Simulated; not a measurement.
# Structure of Rb₃Bi

Rb₃Bi (space group P6₃/mmc, No. 194); a = 6.395 Å and c = 11.323 Å. This is the relaxed structure, by PBEsol.

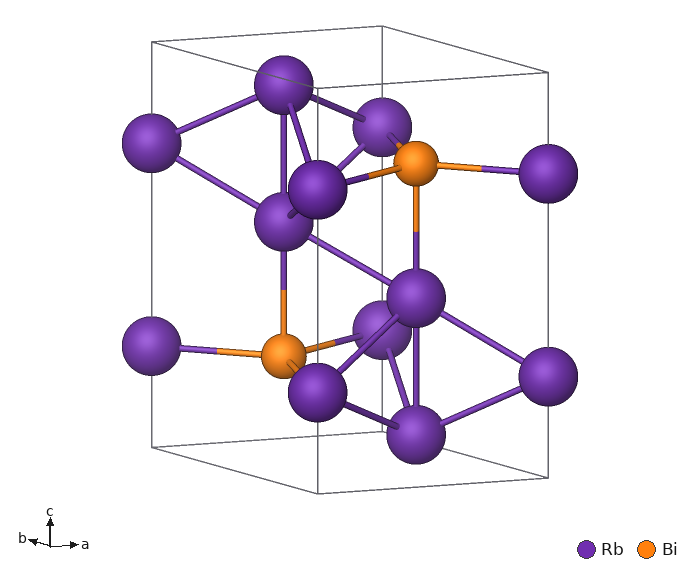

The frame is the conventional cell.

Of the 6 Rb atoms in the cell, 4 have seven Rb and one Bi neighbours, two at 3.75–3.82 Å and six at 4.13–4.16 Å. The other 2 have six Rb and three Bi neighbours, three at 3.69 Å and six at 4.16 Å. Around each Bi lie five Rb, at the corners of a trigonal bipyramid, 3.69–3.75 Å away.

The conventional cell holds 2 formula units in 401.1 Å³, which makes a density of 3.85 g/cm³. The run says nothing on whether this crystal structure is the stable one.

Run time: 2 min on 4 threads of Arm Neoverse V1, shared host (cell relaxation, PBEsol, Rb3Bi, 8 atoms, k-mesh 6×6×4, cutoff 898 eV).
